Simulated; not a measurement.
# Band structure of TiO₂

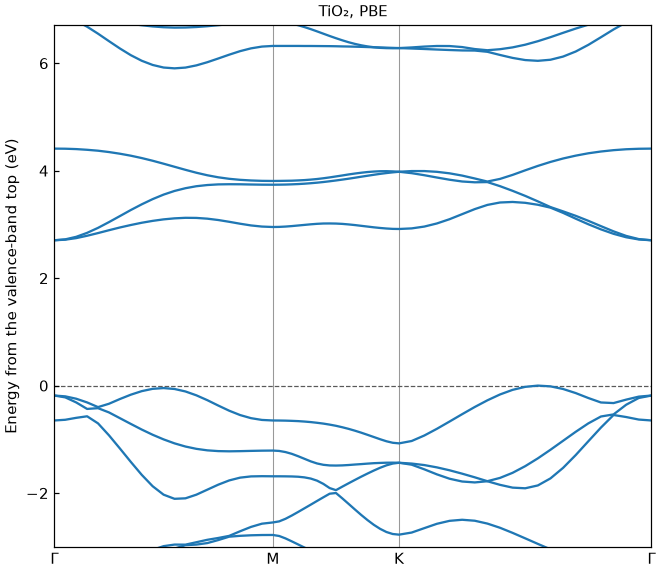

A single layer of TiO₂ with a hexagonal cell, 1.9 Å from its lowest to its highest nuclei, with a = 2.989 Å in the plane. The plot shows bands computed with PBE (a plane-wave cutoff of 420 eV and 10 × 10 × 1 k-points). Zero is the top of the valence band.

On the lines shown, the highest filled state is between Γ and K (about 45 % of the way from Γ), the lowest empty one at Γ. The gap between them is 2.71 eV and indirect; the smallest vertical gap is 2.89 eV, at Γ. Gaps from PBE tend to fall short of measured ones, often by a third or more.

Cost of the run (SCF and bands, PBE, TiO2, 3 atoms, k-mesh 10×10×1, cutoff 420 eV): 0.85 s of wall time on 4 threads of Intel Xeon 6975P-C (Granite Rapids), shared host.
